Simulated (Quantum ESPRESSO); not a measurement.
# Angle-resolved view of monolayer HfNCl, strain -3 %, part 3 of 3

How far below the vacuum do the levels of monolayer HfNCl, strain -3 % lie, and where along the normal do they sit? Spin–orbit coupling is left out of the bands unless a step names it.

Quantum ESPRESSO 7.5; DFT, PBEsol, plane waves, ultrasoft GBRV pseudopotentials, scalar-relativistic.

So far, gap on the k-mesh (eV): step 2 (relaxation) 2.39.

**5. Bands by layer**

The bands are solved at chosen points on the fixed potential, and their plane-wave coefficients give each state's share by layer.

Input file bands.in:

```
&control
  calculation = 'bands'
  prefix = 'pes'
  outdir = './tmp'
  pseudo_dir = './pp'
  verbosity = 'high'
/
&system
  ibrav = 0
  nat = 6
  ntyp = 3
  ecutwfc = 40.0
  ecutrho = 200.0
  occupations = 'smearing'
  nbnd = 32
  smearing = 'fd'
  degauss = 0.00147
/
&electrons
  conv_thr = 3.6e-08
  mixing_beta = 0.3
  electron_maxstep = 120
  mixing_mode = 'local-TF'
  diago_full_acc = .true.
/
ATOMIC_SPECIES
Cl 35.4500 cl_pbesol_v1.4.uspp.F.UPF
Hf 178.4900 hf_pbesol_v1.uspp.F.UPF
N 14.0070 n_pbesol_v1.2.uspp.F.UPF
CELL_PARAMETERS angstrom
 3.457649170 0.000000000 0.000000000
 -1.728824590 2.994410620 0.000000000
 0.000000000 0.000000000 21.205205690
ATOMIC_POSITIONS crystal
Cl 0.333333330 0.666666670 0.648420070
Hf 0.666666670 0.333333330 0.562905520
N 0.000000000 0.000000000 0.540132970
N 0.666666670 0.333333330 0.459867030
Hf 0.000000000 0.000000000 0.437094480
Cl 0.333333330 0.666666670 0.351579930
K_POINTS crystal
48
 0.33333333 0.33333333 0.00000000 1
 0.31666667 0.31666667 0.00000000 1
 0.30000000 0.30000000 0.00000000 1
 0.28333333 0.28333333 0.00000000 1
 0.26666667 0.26666667 0.00000000 1
 0.25000000 0.25000000 0.00000000 1
 ! [... 40 more points ...]
 0.36666667 0.26666667 0.00000000 1
 0.35000000 0.30000000 0.00000000 1
```

Launch:

```bash
> OMP_NUM_THREADS=1 mpirun -n 4 pw.x -nk 4 -in bands.in > bands.out
```

The program printed:

```text
[banner, memory and clock lines left out]
Program PWSCF v.7.5 starts

          URL

     Atomic positions and unit cell read from directory:
     ./tmp/pes.save/

     Message from routine setup:
     using ibrav=0 with symmetry is DISCOURAGED, use correct ibrav instead

     G-vector sticks info

     bravais-lattice index     =            0
     lattice parameter (alat)  =       6.5340  a.u.
     unit-cell volume          =    1481.6014 (a.u.)^3
     number of atoms/cell      =            6
     number of atomic types    =            3
     number of electrons       =        48.00
     number of Kohn-Sham states=           32
     kinetic-energy cutoff     =      40.0000  Ry
     charge density cutoff     =     200.0000  Ry
     Exchange-correlation= SLA  PW   PSX  PSC
                           (   1   4  10   8   0   0   0)

     celldm(1)=   6.534010  celldm(2)=   0.000000  celldm(3)=   0.000000
     celldm(4)=   0.000000  celldm(5)=   0.000000  celldm(6)=   0.000000

     crystal axes: (cart. coord. in units of alat)
               a(1) = (   1.000000   0.000000   0.000000 )
               a(2) = (  -0.500000   0.866025   0.000000 )
               a(3) = (   0.000000   0.000000   6.132839 )

     reciprocal axes: (cart. coord. in units 2 pi/alat)
               b(1) = (  1.000000  0.577351 -0.000000 )
               b(2) = (  0.000000  1.154701  0.000000 )
               b(3) = (  0.000000 -0.000000  0.163057 )

     PseudoPot. # 1 for Cl read from file:
     ./pp/cl_pbesol_v1.4.uspp.F.UPF
     Pseudo is Ultrasoft + core correction, Zval =  7.0
     Generated by new atomic code, or converted to UPF format
     Using radial grid of  909 points,  6 beta functions with:
                l(1) =   0
                l(2) =   0
                l(3) =   1
                l(4) =   1
                l(5) =   2
                l(6) =   2
     Q(r) pseudized with  8 coefficients,  rinner =    1.300   1.300   1.300
                                                       1.300   1.300

     PseudoPot. # 2 for Hf read from file:
     ./pp/hf_pbesol_v1.uspp.F.UPF
     Pseudo is Ultrasoft + core correction, Zval = 12.0
     Generated by new atomic code, or converted to UPF format
     Using radial grid of  921 points,  8 beta functions with:
                l(1) =   0
                l(2) =   0
                l(3) =   0
                l(4) =   1
                l(5) =   1
                l(6) =   2
                l(7) =   2
                l(8) =   3
     Q(r) pseudized with  6 coefficients,  rinner =    1.200   1.200   1.200
                                                       1.200   1.200   1.200
                                                       1.200

     PseudoPot. # 3 for N  read from file:
     ./pp/n_pbesol_v1.2.uspp.F.UPF
     Pseudo is Ultrasoft + core correction, Zval =  5.0
     Generated by new atomic code, or converted to UPF format
     Using radial grid of  729 points,  4 beta functions with:
                l(1) =   0
                l(2) =   0
                l(3) =   1
                l(4) =   1
     Q(r) pseudized with  8 coefficients,  rinner =    0.900   0.900   0.900

     atomic species   valence    mass     pseudopotential
     Cl                7.00    35.45000     Cl( 1.00)
     Hf               12.00   178.49000     Hf( 1.00)
     N                 5.00    14.00700     N ( 1.00)

     12 Sym. Ops., with inversion, found ( 6 have fractional translation)

                                    s                        frac. trans.

      isym =  1     identity

 cryst.   s( 1) = (     1          0          0      )
                  (     0          1          0      )
                  (     0          0          1      )

 cart.    s( 1) = (  1.0000000  0.0000000  0.0000000 )
                  (  0.0000000  1.0000000  0.0000000 )
                  (  0.0000000  0.0000000  1.0000000 )

      isym =  2     180 deg rotation - cart. axis [1,0,0]

 cryst.   s( 2) = (     1          0          0      )    f =(  0.3333333 )
                  (    -1         -1          0      )       ( -0.3333333 )
                  (     0          0         -1      )       (  0.0000000 )

 cart.    s( 2) = (  1.0000000  0.0000000  0.0000000 )    f =(  0.5000000 )
                  (  0.0000000 -1.0000000  0.0000000 )       ( -0.2886750 )
                  (  0.0000000  0.0000000 -1.0000000 )       (  0.0000000 )

      isym =  3     120 deg rotation - cryst. axis [0,0,1]

 cryst.   s( 3) = (     0          1          0      )
                  (    -1         -1          0      )
                  (     0          0          1      )

 cart.    s( 3) = ( -0.5000000 -0.8660258  0.0000000 )
                  (  0.8660250 -0.5000000  0.0000000 )
                  (  0.0000000  0.0000000  1.0000000 )

      isym =  4     120 deg rotation - cryst. axis [0,0,-1]

 cryst.   s( 4) = (    -1         -1          0      )
                  (     1          0          0      )
                  (     0          0          1      )

 cart.    s( 4) = ( -0.5000000  0.8660258  0.0000000 )
                  ( -0.8660250 -0.5000000  0.0000000 )
                  (  0.0000000  0.0000000  1.0000000 )

      isym =  5     180 deg rotation - cryst. axis [0,1,0]

 cryst.   s( 5) = (    -1         -1          0      )    f =(  0.3333333 )
                  (     0          1          0      )       ( -0.3333333 )
                  (     0          0         -1      )       (  0.0000000 )

 cart.    s( 5) = ( -0.5000000 -0.8660258  0.0000000 )    f =(  0.5000000 )
                  ( -0.8660250  0.5000000  0.0000000 )       ( -0.2886750 )
                  (  0.0000000  0.0000000 -1.0000000 )       (  0.0000000 )

      isym =  6     180 deg rotation - cryst. axis [1,1,0]

 cryst.   s( 6) = (     0          1          0      )    f =(  0.3333333 )
                  (     1          0          0      )       ( -0.3333333 )
                  (     0          0         -1      )       (  0.0000000 )

 cart.    s( 6) = ( -0.5000000  0.8660258  0.0000000 )    f =(  0.5000000 )
                  (  0.8660250  0.5000000  0.0000000 )       ( -0.2886750 )
                  (  0.0000000  0.0000000 -1.0000000 )       (  0.0000000 )

      isym =  7     inversion

 cryst.   s( 7) = (    -1          0          0      )    f =(  0.3333333 )
                  (     0         -1          0      )       ( -0.3333333 )
                  (     0          0         -1      )       (  0.0000000 )

 cart.    s( 7) = ( -1.0000000 -0.0000000  0.0000000 )    f =(  0.5000000 )
                  (  0.0000000 -1.0000000  0.0000000 )       ( -0.2886750 )
                  (  0.0000000  0.0000000 -1.0000000 )       (  0.0000000 )

[...]
5        Hf     tau(   5) = (  0.0000000  0.0000000  0.4370945  )
         6        Cl     tau(   6) = (  0.3333333  0.6666667  0.3515799  )

     number of k points=    48  Fermi-Dirac smearing, width (Ry)=  0.0015
                       cart. coord. in units 2pi/alat
        k(    1) = (   0.3333333   0.5773505   0.0000000), wk =   0.0416667
        k(    2) = (   0.3166667   0.5484830   0.0000000), wk =   0.0416667
        k(    3) = (   0.3000000   0.5196155   0.0000000), wk =   0.0416667
        k(    4) = (   0.2833333   0.4907480   0.0000000), wk =   0.0416667
        k(    5) = (   0.2666667   0.4618804   0.0000000), wk =   0.0416667
        k(    6) = (   0.2500000   0.4330129   0.0000000), wk =   0.0416667
        k(    7) = (   0.2333333   0.4041454   0.0000000), wk =   0.0416667
        k(    8) = (   0.2166667   0.3752779   0.0000000), wk =   0.0416667
        k(    9) = (   0.2000000   0.3464103   0.0000000), wk =   0.0416667
        k(   10) = (   0.1833333   0.3175428   0.0000000), wk =   0.0416667
        k(   11) = (   0.1666667   0.2886753   0.0000000), wk =   0.0416667
        k(   12) = (   0.1500000   0.2598077   0.0000000), wk =   0.0416667
        k(   13) = (   0.1333333   0.2309402   0.0000000), wk =   0.0416667
        k(   14) = (   0.1166667   0.2020727   0.0000000), wk =   0.0416667
        k(   15) = (   0.1000000   0.1732052   0.0000000), wk =   0.0416667
        k(   16) = (   0.0833333   0.1443376   0.0000000), wk =   0.0416667
[...]
cryst. coord.
[...]
k(   41) = (   0.4666667   0.0666667   0.0000000), wk =   0.0416667
        k(   42) = (   0.4500000   0.1000000   0.0000000), wk =   0.0416667
        k(   43) = (   0.4333333   0.1333333   0.0000000), wk =   0.0416667
        k(   44) = (   0.4166667   0.1666667   0.0000000), wk =   0.0416667
        k(   45) = (   0.4000000   0.2000000   0.0000000), wk =   0.0416667
        k(   46) = (   0.3833333   0.2333333   0.0000000), wk =   0.0416667
        k(   47) = (   0.3666667   0.2666667   0.0000000), wk =   0.0416667
        k(   48) = (   0.3500000   0.3000000   0.0000000), wk =   0.0416667

     Dense  grid:    70819 G-vectors     FFT dimensions: (  30,  30, 192)

     Smooth grid:    50591 G-vectors     FFT dimensions: (  27,  27, 162)

     Dynamical RAM for                 wfc:       3.09 MB

     Dynamical RAM for     wfc (w. buffer):       3.09 MB

     Dynamical RAM for           str. fact:       3.24 MB

     Dynamical RAM for           local pot:       0.00 MB

     Dynamical RAM for          nlocal pot:      10.05 MB

     Dynamical RAM for                qrad:       8.18 MB

     Dynamical RAM for          rho,v,vnew:       7.20 MB

     Dynamical RAM for           G-vectors:       4.44 MB

     Dynamical RAM for          h,s,v(r/c):       0.19 MB

     Dynamical RAM for          <psi|beta>:       0.05 MB

     Dynamical RAM for                 psi:       6.18 MB

     Dynamical RAM for                hpsi:       6.18 MB

     Dynamical RAM for                spsi:       6.18 MB

     Dynamical RAM for      wfcinit/wfcrot:       6.21 MB

     Dynamical RAM for           addusdens:     103.46 MB

     Check: negative core charge=   -0.000017

     The potential is recalculated from file :
     ./tmp/pes.save/charge-density

     negative rho (up, down):  2.433E-01 0.000E+00
     Starting wfcs are   42 randomized atomic wfcs

     Band Structure Calculation
     Davidson diagonalization with overlap

     Computing kpt #:     1  of    12 on this pool

     Computing kpt #:     2  of    12 on this pool

     Computing kpt #:     3  of    12 on this pool

     Computing kpt #:     4  of    12 on this pool

     Computing kpt #:     5  of    12 on this pool

     Computing kpt #:     6  of    12 on this pool

     Computing kpt #:     7  of    12 on this pool

     Computing kpt #:     8  of    12 on this pool

     Computing kpt #:     9  of    12 on this pool

     Computing kpt #:    10  of    12 on this pool

     Computing kpt #:    11  of    12 on this pool

     Computing kpt #:    12  of    12 on this pool

     ethr =  7.50E-11,  avg # of iterations = 56.1

     End of band structure calculation

          k = 0.3333 0.5774 0.0000 (  6324 PWs)   bands (ev):

   -60.2987 -60.2987 -29.3726 -29.3726 -29.2569 -29.1505 -29.0408 -29.0408
   -14.0094 -14.0061 -12.0133 -12.0133  -4.3540  -4.3540  -3.5559  -3.5109
    -3.5109  -2.9236  -2.9037  -2.0526  -2.0526  -1.0874  -1.0874   0.0559
     2.8080   3.8231   5.6511   5.6511   6.6171   6.8258   7.6093   7.6093

          k = 0.3167 0.5485 0.0000 (  6310 PWs)   bands (ev):

   -60.2994 -60.2982 -29.3763 -29.3723 -29.2522 -29.1475 -29.0481 -29.0336
   -14.0121 -14.0093 -12.0618 -11.9736  -4.4596  -4.2535  -3.6462  -3.5016
    -3.3953  -2.9409  -2.9293  -2.1168  -1.9462  -1.2015  -0.9770   0.0508
     2.8315   3.8473   5.6262   5.6791   6.5855   6.7974   7.5047   7.6974

          k = 0.3000 0.5196 0.0000 (  6316 PWs)   bands (ev):

   -60.3002 -60.2978 -29.3827 -29.3729 -29.2404 -29.1388 -29.0558 -29.0263
   -14.0207 -14.0190 -12.1211 -11.9416  -4.5380  -4.1871  -3.7395  -3.4302
    -3.2746  -3.0063  -2.9887  -2.1184  -1.8257  -1.2945  -0.8940   0.0345
     2.9043   3.9198   5.6058   5.7052   6.4947   6.7124   7.4075   7.7548

          k = 0.2833 0.4907 0.0000 (  6341 PWs)   bands (ev):

   -60.3013 -60.2975 -29.3883 -29.3726 -29.2250 -29.1260 -29.0636 -29.0190
   -14.0361 -14.0356 -12.1907 -11.9192  -4.5855  -4.1500  -3.7996  -3.3393
    -3.2050  -3.0669  -3.0569  -2.0703  -1.7183  -1.3549  -0.8426   0.0037
     3.0298   4.0384   5.5827   5.7231   6.3673   6.5841   7.3216   7.7854

          k = 0.2667 0.4619 0.0000 (  6345 PWs)   bands (ev):

[...]
k = 0.2500 0.4330 0.0000 (  6337 PWs)   bands (ev):

[...]
k = 0.2333 0.4041 0.0000 (  6331 PWs)   bands (ev):

[...]
k = 0.2167 0.3753 0.0000 (  6333 PWs)   bands (ev):

[...]
k = 0.2000 0.3464 0.0000 (  6321 PWs)   bands (ev):

[...]
k = 0.1833 0.3175 0.0000 (  6335 PWs)   bands (ev):

[...]
k = 0.1667 0.2887 0.0000 (  6339 PWs)   bands (ev):

[...]
k = 0.1500 0.2598 0.0000 (  6359 PWs)   bands (ev):

[...]
k = 0.1333 0.2309 0.0000 (  6359 PWs)   bands (ev):

[...]
k = 0.1167 0.2021 0.0000 (  6359 PWs)   bands (ev):

[...]
k = 0.1000 0.1732 0.0000 (  6363 PWs)   bands (ev):

[...]
k = 0.0833 0.1443 0.0000 (  6377 PWs)   bands (ev):

[...]
k = 0.4667 0.3464 0.0000 (  6300 PWs)   bands (ev):

[...]
k = 0.4500 0.3753 0.0000 (  6306 PWs)   bands (ev):

[...]
k = 0.4333 0.4041 0.0000 (  6304 PWs)   bands (ev):

[...]
k = 0.4167 0.4330 0.0000 (  6302 PWs)   bands (ev):

[...]
k = 0.4000 0.4619 0.0000 (  6294 PWs)   bands (ev):

[...]
k = 0.3833 0.4907 0.0000 (  6290 PWs)   bands (ev):

[...]
k = 0.3667 0.5196 0.0000 (  6308 PWs)   bands (ev):

   -60.3000 -60.2978 -29.3823 -29.3804 -29.2372 -29.1387 -29.0530 -29.0286
   -14.0182 -14.0174 -12.1075 -11.9483  -4.6335  -4.1055  -3.6818  -3.5666
    -3.1912  -2.9815  -2.9601  -2.1695  -1.8102  -1.3516  -0.8300   0.0346
     2.8956   3.9155   5.6092   5.6998   6.5085   6.7360   7.3303   7.8044

          k = 0.3500 0.5485 0.0000 (  6306 PWs)   bands (ev):

   -60.2994 -60.2982 -29.3751 -29.3745 -29.2517 -29.1474 -29.0474 -29.0342
   -14.0118 -14.0091 -12.0588 -11.9757  -4.4844  -4.2295  -3.6116  -3.5670
    -3.3649  -2.9402  -2.9219  -2.1277  -1.9408  -1.2165  -0.9610   0.0508
     2.8304   3.8467   5.6264   5.6785   6.5879   6.8008   7.4852   7.7130

     XML data file, pseudopotentials, collected wavefunctions

                                        0.00s GPU  (     668 calls)
```

Elapsed: 75 s, on 4 MPI ranks of Intel Xeon at 2.70GHz, shared host; 4.9 min of CPU time.

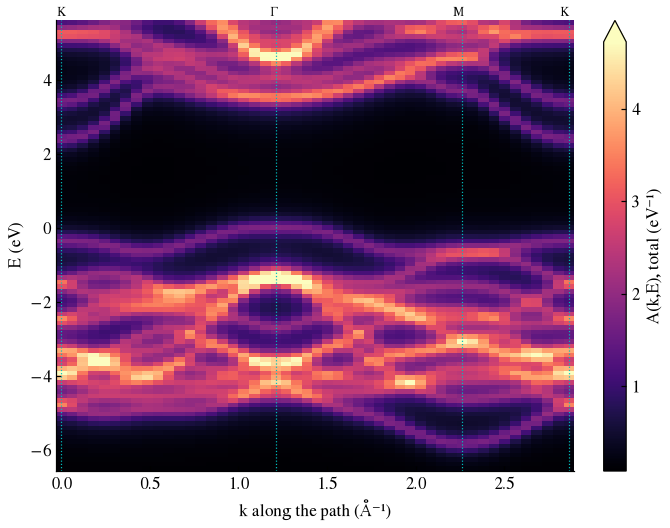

A(k,E), total over k along the path and E. Zero: valence-band maximum.

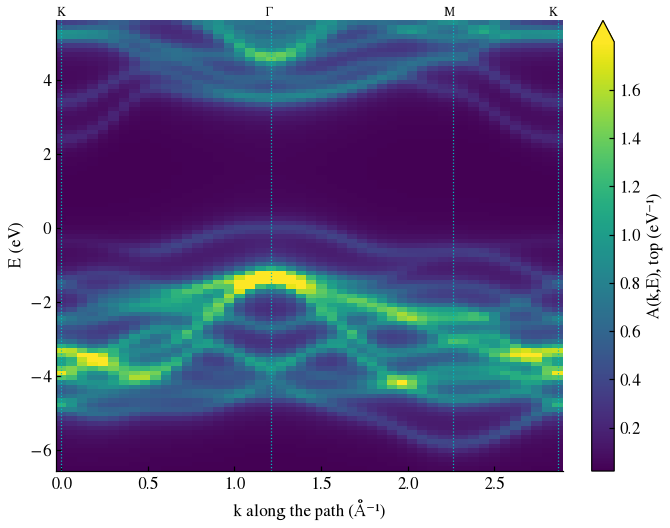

A(k,E), top over k along the path and E. Zero: valence-band maximum.

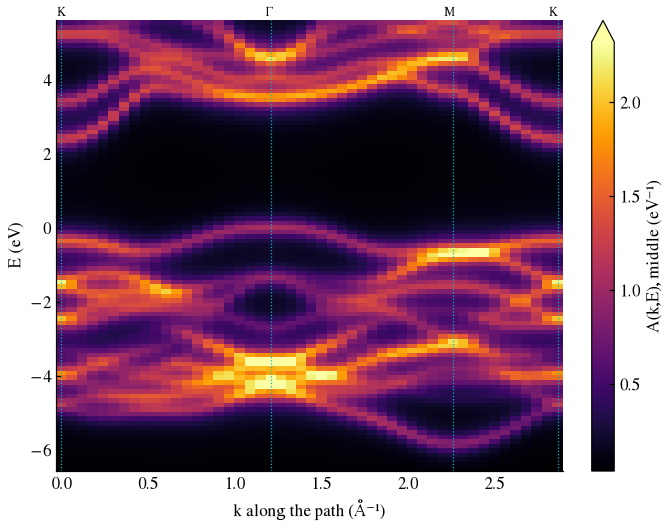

A(k,E), middle over k along the path and E. Zero: valence-band maximum.

Peaks of A(k,E) at the labelled points: for each region the eleven nearest the zero at most, each over 6 % of that point's highest, and the highest may be left out; weight and spread sum the levels within three half widths or 0.3 eV, so near peaks share levels. Peaks of the spectral function, the first 40 of 88 rows:

```tsv
point	weight on	E (eV)	A (1/eV)	weight near the peak	rms spread of levels (eV)
K	total	-4.77	3.551	2	0
K	total	-3.93	5.286	4	0.261
K	total	-3.33	3.911	4	0.299
K	total	-2.47	3.61	2	0
K	total	-1.51	3.453	2	0
K	total	-0.37	1.768	1	0
K	total	2.39	1.708	1	0
K	total	3.41	1.725	1	0
K	total	5.23	3.33	2	0
K	top	-4.77	1.17	0.661	0
K	top	-3.93	1.757	1.424	0.275
K	top	-3.33	1.66	1.826	0.299
K	top	-2.47	0.803	0.421	0
K	top	-1.51	0.575	0.321	0
K	top	-0.37	0.123	0.053	0
K	top	2.39	0.22	0.124	0
K	top	3.41	0.284	0.161	0
K	top	5.23	0.981	0.593	0
K	middle	-4.77	1.211	0.678	0
K	middle	-3.97	1.821	1.062	0.016
K	middle	-3.35	0.594	0.347	0.298
K	middle	-2.47	2.003	1.159	0
K	middle	-1.51	2.304	1.358	0
K	middle	-0.37	1.521	0.893	0
K	middle	2.39	1.268	0.753	0
K	middle	3.41	1.157	0.678	0
K	middle	5.23	1.367	0.813	0
Γ	total	-4.17	4.379	6	0.341
Γ	total	-3.61	4.451	5	0.264
Γ	total	-2.69	2.023	1	0
Γ	total	-1.35	6.442	4	0.019
Γ	total	-0.01	1.789	1	0
Γ	total	3.51	3.595	3	0.258
Γ	total	4.07	2.652	6	0.491
Γ	total	4.59	5.215	5	0.323
Γ	total	5.03	2.793	5	0.358
Γ	total	5.45	2.216	2	0.209
Γ	top	-4.47	0.598	0.493	0.172
Γ	top	-3.81	1.019	0.943	0.219
Γ	top	-2.69	0.668	0.346	0
```

States with weight above 0.08 nearest the zero at K of the zone, within the window kept, -5.8 to 5.6 eV (levels that the program groups as degenerate share a row):

```tsv
E (eV)	weight, total	weight, top	weight, middle
-4.77	2.00	0.66	0.68
-3.97	1.00	0.05	0.90
-3.93	2.00	0.92	0.17
-3.34	1.00	0.45	0.09
-3.32	1.00	0.46	0.09
-2.47	2.00	0.42	1.16
-1.50	2.00	0.32	1.36
-0.36	1.00	0.05	0.89
2.39	1.00	0.12	0.75
3.41	1.00	0.16	0.68
```

States with weight above 0.08 nearest the zero at Γ of the zone, within the window kept, -5.8 to 5.6 eV (levels that the program groups as degenerate share a row):

```tsv
E (eV)	weight, total	weight, top	weight, middle
-4.51	1.00	0.25	0.50
-4.17	2.00	0.24	1.51
-3.82	1.00	0.42	0.16
-3.58	2.00	0.28	1.43
-2.69	1.00	0.35	0.31
-1.36	2.00	0.84	0.31
-1.32	2.00	0.88	0.23
0.00	1.00	0.18	0.64
3.51	2.00	0.47	1.06
4.05	1.00	0.20	0.59
```

States with weight above 0.08 nearest the zero at M of the zone, within the window kept, -5.8 to 5.6 eV (levels that the program groups as degenerate share a row):

```tsv
E (eV)	weight, total	weight, top	weight, middle
-3.78	1.00	0.35	0.30
-3.20	1.00	0.17	0.67
-3.05	1.00	0.17	0.66
-3.03	1.00	0.41	0.17
-2.48	1.00	0.49	0.03
-2.23	1.00	0.38	0.23
-1.55	1.00	0.18	0.65
-0.74	1.00	0.05	0.91
-0.62	1.00	0.14	0.71
3.69	1.00	0.14	0.73
```

**6. Summary of results**

```json
{
 "ionisation potential": "6.46 eV",
 "electron affinity (Kohn–Sham)": "4.07 eV"
}
```

What this shows: The valence top of monolayer HfNCl, strain -3 % lies 6.46 eV below the vacuum and the lowest empty level 4.07 eV. The gap on the path is indirect, from Γ to K. The structure comes from a computed Materials Project entry, not from a measurement. The strain counts from the parent's lattice, not from this functional's own. Spin–orbit coupling is left out, which matters for the heavy atoms here. The affinity uses the Kohn–Sham gap, which is too small, so the true affinity is lower and the true ionisation potential usually higher.

[Logs are printed without paths, hosts, clocks, repeated set-up lines and the standing remarks that a program may print on its own settings, such as how far it seeks lower states.]

[Hosts, paths, dates, database ids (printed as entryN), source tags and the programs' standing remarks are cut or masked in the printed files.]

[Maps of the electrostatic potential energy from the unnamed code leave out the sawtooth potential of an applied field or a dipole correction, so their vacuum need not be flat; work functions include it.]
